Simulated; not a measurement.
# CH₄BFOS: a spread of methods and bases

Aim: run CH₄BFOS under a spread of inputs, and see what each costs and gives.

Computed with an electronic-structure code, Gaussian basis. Level: the settings change from run to run.

### 1 The molecule

The geometry comes from an earlier relaxation with PBE0-D4 in a triple-zeta def2 set; it is a stationary point, not always the lowest conformer.

SMILES `FBOCS`, 9 atoms, charge 0, spin multiplicity 1.

Atoms are counted from 1 here; the program's logs count them from 0.

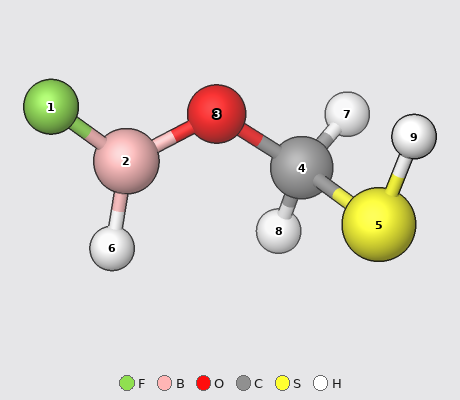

The structure; fluorine green, boron pink, oxygen red, carbon grey, sulfur yellow, hydrogen white; atoms are numbered from 1 in the order of the file.

### 2 PBEsol/6-31G*

This run has unrestricted orbitals, atoms shaken by 0.08 Å, a grid of angular degree 47, D3(BJ) with three-body dispersion.

in.yaml

```yaml
crystal:
  periodic: [false, false, false]
  atoms:
    - {symbol: F, position_ang: [-2.690033, -0.702325, 0.100271]}
    - {symbol: B, position_ang: [-1.648076, -0.120722, 0.290930]}
    - {symbol: O, position_ang: [-0.509247, -0.716986, 0.153835]}
    - {symbol: C, position_ang: [0.754165, -0.059265, 0.225273]}
    - {symbol: S, position_ang: [1.488387, 0.693174, -1.387234]}
    - {symbol: H, position_ang: [-1.770163, 1.014384, 0.822849]}
    - {symbol: H, position_ang: [1.605159, -0.677199, 0.706533]}
    - {symbol: H, position_ang: [0.900450, 0.834440, 1.027500]}
    - {symbol: H, position_ang: [1.617022, -0.373706, -1.812893]}
basis:
  gaussian: {orbitals: "6-31G*", final_grid: {core_spheres: 20, valence_spheres: 16, degree: 47}}
magnetization: {spin_polarized: true, initial_magnetization: 0}
hamiltonian: {xc: {name: PBEsol}, dispersion: d3bjatm}
output: {forces: true}
```

The run is started by

```sh
dft run in.yaml --threads 2 --pin off --events-out ev --progress --plain --max-ram 4352MiB
```

The program printed, shortened:

```text
Functional definition: PBEsol
  name "PBEsol"
  cite "Perdew et al., Phys. Rev. Lett. 100, 136406 (2008) doi:10.1103/PhysRevLett.100.136406"
  cite "Perdew, Burke & Ernzerhof, Phys. Rev. Lett. 77, 3865 (1996) doi:10.1103/PhysRevLett.77.3865"
  parent pbesol
[...]
961 factors; their error is unknown
[...]
mean field -17325.40039927 eV, -636.6967210949 hartree, gradient 1.9e-5 eV, S^2 0.000000; 0 other end points of the search recorded, 0 dependent functions left out
[...]
reference -17325.40042618 eV, -636.6967220840 hartree; 24, 24 occupied and 63, 63 virtual orbitals, 961 factors
Total energy: -17325.46392272 eV, -636.6990555388 hartree
Atom 0 at    -2.690033    -0.702325     0.100271 Å, force    -6.508579    -4.121074    -1.619623 eV/Å
Atom 1 at    -1.648076    -0.120722     0.290930 Å, force     2.807742     6.534410     2.954453 eV/Å
Atom 2 at    -0.509247    -0.716986     0.153835 Å, force     5.006508    -1.201319    -0.860074 eV/Å
Atom 3 at     0.754165    -0.059265     0.225273 Å, force     1.992184     1.776171     1.970964 eV/Å
Atom 4 at     1.488387     0.693174    -1.387234 Å, force    -2.071965     7.216980     4.688442 eV/Å
Atom 5 at    -1.770163     1.014384     0.822849 Å, force     0.471691    -0.457708    -0.568680 eV/Å
Atom 6 at     1.605159    -0.677199     0.706533 Å, force    -1.457576    -0.336366    -1.187585 eV/Å
Atom 7 at     0.900450     0.834440     1.027500 Å, force    -1.417842    -1.212214    -1.715307 eV/Å
Atom 8 at     1.617022    -0.373706    -1.812893 Å, force     1.177838    -8.198881    -3.662590 eV/Å
Dipole moment:     0.242600    -0.168861     0.122878 e Å
```

Run time: 4 s. Hardware: 2 threads of Intel Xeon Platinum 8259CL at 2.50GHz, shared host; peak memory 0.41 GiB.

Largest force 9.057 eV/Å, dipole 1.54 D, ⟨S²⟩ 0.000.

### 3 revPBE/aug-cc-pVDZ

Set apart from the defaults: the search for lower states set to full.

in.yaml

```yaml
crystal:
  periodic: [false, false, false]
  atoms:
    - {symbol: F, position_ang: [-2.672434, -0.705894, 0.128050]}
    - {symbol: B, position_ang: [-1.552400, -0.033674, 0.326322]}
    - {symbol: O, position_ang: [-0.393842, -0.690322, 0.126374]}
    - {symbol: C, position_ang: [0.842207, -0.032114, 0.266455]}
    - {symbol: S, position_ang: [1.440556, 0.716724, -1.259279]}
    - {symbol: H, position_ang: [-1.599803, 1.106682, 0.687600]}
    - {symbol: H, position_ang: [1.562158, -0.763559, 0.628662]}
    - {symbol: H, position_ang: [0.777685, 0.791573, 0.982432]}
    - {symbol: H, position_ang: [1.684274, -0.435712, -1.903717]}
basis:
  gaussian: {orbitals: aug-cc-pVDZ}
hamiltonian: {xc: {name: revPBE}}
scf: {lower_state_search: full}
output: {forces: true}
```

The command is unchanged.

The program printed, shortened:

```text
Functional definition: revPBE
  name "revPBE"
  cite "Zhang & Yang, Phys. Rev. Lett. 80, 890 (1998) doi:10.1103/PhysRevLett.80.890"
  cite "Perdew, Burke & Ernzerhof, Phys. Rev. Lett. 77, 3865 (1996) doi:10.1103/PhysRevLett.77.3865"
[...]
1378 factors; their error is unknown
[...]
mean field -17376.88974534 eV, -638.5889196622 hartree, gradient 1.6e-5 eV, S^2 0.000000; 0 other end points of the search recorded, 0 dependent functions left out
[...]
reference -17376.88983972 eV, -638.5889231308 hartree; 24, 24 occupied and 131, 131 virtual orbitals, 1378 factors
Total energy: -17376.88983972 eV, -638.5889231308 hartree
Atom 0 at    -2.672434    -0.705894     0.128050 Å, force    -1.315666    -0.793314    -0.234806 eV/Å
Atom 1 at    -1.552400    -0.033674     0.326322 Å, force     0.391067     1.013676     0.316634 eV/Å
Atom 2 at    -0.393842    -0.690322     0.126374 Å, force     0.019688    -1.006922    -0.229164 eV/Å
Atom 3 at     0.842207    -0.032114     0.266455 Å, force     0.290529     0.131605     0.259619 eV/Å
Atom 4 at     1.440556     0.716724    -1.259279 Å, force     0.191394     0.874377    -0.402018 eV/Å
Atom 5 at    -1.599803     1.106682     0.687600 Å, force    -0.027934     0.292380     0.093657 eV/Å
Atom 6 at     1.562158    -0.763559     0.628662 Å, force     0.320612    -0.351094     0.181555 eV/Å
Atom 7 at     0.777685     0.791573     0.982432 Å, force    -0.003169     0.367462     0.331824 eV/Å
Atom 8 at     1.684274    -0.435712    -1.903717 Å, force     0.133479    -0.528169    -0.317302 eV/Å
Dipole moment:     0.325983     0.004750     0.168469 e Å
```

Run time: 3.7 s. Hardware: 2 threads of Intel Xeon Platinum 8259CL at 2.50GHz, shared host; peak memory 0.41 GiB.

Largest force 1.554 eV/Å, dipole 1.76 D.

### 4 HSE06/def2-TZVPD

Options: charge -1, multiplicity 2, atoms shaken by 0.08 Å, D3(BJ) dispersion.

in.yaml

```yaml
crystal:
  periodic: [false, false, false]
  atoms:
    - {symbol: F, position_ang: [-2.711824, -0.845140, 0.254215]}
    - {symbol: B, position_ang: [-1.618920, -0.100036, 0.349703]}
    - {symbol: O, position_ang: [-0.557595, -0.749662, 0.114325]}
    - {symbol: C, position_ang: [0.939621, 0.085609, 0.146276]}
    - {symbol: S, position_ang: [1.361091, 0.640720, -1.316990]}
    - {symbol: H, position_ang: [-1.717958, 1.152338, 0.748220]}
    - {symbol: H, position_ang: [1.590150, -0.685755, 0.512342]}
    - {symbol: H, position_ang: [0.701363, 0.880740, 1.027586]}
    - {symbol: H, position_ang: [1.596210, -0.419758, -1.968515]}
basis:
  gaussian: {orbitals: def2-TZVPD}
total_charge: -1
magnetization: {spin_polarized: true, initial_magnetization: 1}
hamiltonian: {xc: {name: HSE06}, dispersion: d3bj}
```

Launched as before.

The program printed, shortened:

```text
Functional definition: HSE06
  name "HSE06"
  cite "Heyd, Scuseria & Ernzerhof, J. Chem. Phys. 118, 8207 (2003) doi:10.1063/1.1564060"
  cite "Krukau, Vydrov, Izmaylov & Scuseria, J. Chem. Phys. 125, 224106 (2006) doi:10.1063/1.2404663"
  cite "Heyd & Scuseria, J. Chem. Phys. 120, 7274 (2004) doi:10.1063/1.1668634"
  cite "Ernzerhof & Perdew, J. Chem. Phys. 109, 3313 (1998) doi:10.1063/1.476928"
  cite "Perdew, Burke & Ernzerhof, Phys. Rev. Lett. 77, 3865 (1996) doi:10.1103/PhysRevLett.77.3865"
  parent pbe
[...]
  # The whole range is PBE's own exchange, as in plane waves. The composition of these papers is wPBEh.
[...]
1239 factors; their error is unknown
150 factors; integrals over basis functions are off by at most 1.6e-6 eV
[...]
mean field -17369.75897038 eV, -638.3268685159 hartree, gradient 7.6e-6 eV, S^2 0.750141; 10 other end points of the search recorded, 0 dependent functions left out
reference -17369.75901308 eV, -638.3268700850 hartree; 25, 24 occupied and 211, 212 virtual orbitals, 1239 factors
Total energy: -17369.86850303 eV, -638.3308937667 hartree
```

It took 2 min on 2 threads of Intel Xeon Platinum 8259CL at 2.50GHz, shared host; peak memory 1.3 GiB.

⟨S²⟩ 0.750.

### 5 B3LYP5/pcseg-2

Options: atoms shaken by 0.08 Å, the search for lower states set to light.

in.yaml

```yaml
crystal:
  periodic: [false, false, false]
  atoms:
    - {symbol: F, position_ang: [-2.609693, -0.815143, 0.286672]}
    - {symbol: B, position_ang: [-1.561323, -0.063176, 0.480819]}
    - {symbol: O, position_ang: [-0.351847, -0.770599, 0.163398]}
    - {symbol: C, position_ang: [0.883357, 0.036169, 0.254679]}
    - {symbol: S, position_ang: [1.443725, 0.677767, -1.221949]}
    - {symbol: H, position_ang: [-1.721829, 1.085681, 0.623058]}
    - {symbol: H, position_ang: [1.649350, -0.791101, 0.553925]}
    - {symbol: H, position_ang: [0.767851, 0.679388, 1.016358]}
    - {symbol: H, position_ang: [1.747382, -0.415433, -1.825926]}
basis:
  gaussian: {orbitals: pcseg-2}
hamiltonian: {xc: {name: B3LYP5}}
scf: {lower_state_search: light}
output: {forces: true}
```

Launched as before.

The program printed, shortened:

```text
Functional definition: B3LYP5
  name "B3LYP5"
  cite "Stephens, Devlin, Chabalowski & Frisch, J. Phys. Chem. 98, 11623 (1994) doi:10.1021/j100096a001"
  cite "Becke, Phys. Rev. A 38, 3098 (1988) doi:10.1103/PhysRevA.38.3098"
  cite "Lee, Yang & Parr, Phys. Rev. B 37, 785 (1988) doi:10.1103/PhysRevB.37.785"
  cite "Vosko, Wilk & Nusair, Can. J. Phys. 58, 1200 (1980) doi:10.1139/p80-159"
[...]
1122 factors; their error is unknown
[...]
mean field -17378.65324866 eV, -638.6537272139 hartree, gradient 5.3e-5 eV, S^2 0.000000; 0 other end points of the search recorded, 0 dependent functions left out
[...]
reference -17378.65351687 eV, -638.6537370707 hartree; 24, 24 occupied and 186, 186 virtual orbitals, 1122 factors
Total energy: -17378.65351687 eV, -638.6537370707 hartree
Atom 0 at    -2.609693    -0.815143     0.286672 Å, force    -1.036505    -0.375623     0.368356 eV/Å
Atom 1 at    -1.561323    -0.063176     0.480819 Å, force     2.300884    -2.062627    -2.031779 eV/Å
Atom 2 at    -0.351847    -0.770599     0.163398 Å, force    -1.587368     2.643482     1.008436 eV/Å
Atom 3 at     0.883357     0.036169     0.254679 Å, force     0.760446    -6.630842    -0.302666 eV/Å
Atom 4 at     1.443725     0.677767    -1.221949 Å, force     0.064473     3.164293    -1.253603 eV/Å
Atom 5 at    -1.721829     1.085681     0.623058 Å, force     0.356542     0.489554     0.541849 eV/Å
Atom 6 at     1.649350    -0.791101     0.553925 Å, force    -1.202262     1.626344    -0.044904 eV/Å
Atom 7 at     0.767851     0.679388     1.016358 Å, force    -0.026217     2.717507     2.295826 eV/Å
Atom 8 at     1.747382    -0.415433    -1.825926 Å, force     0.370008    -1.572087    -0.581516 eV/Å
Dipole moment:     0.330264     0.138067     0.199479 e Å
```

Wall time 9 s (2 threads of Intel Xeon Platinum 8259CL at 2.50GHz, shared host); peak memory 0.48 GiB.

Largest force 6.681 eV/Å, dipole 1.97 D.

(Part 1 of 2 ends here.)
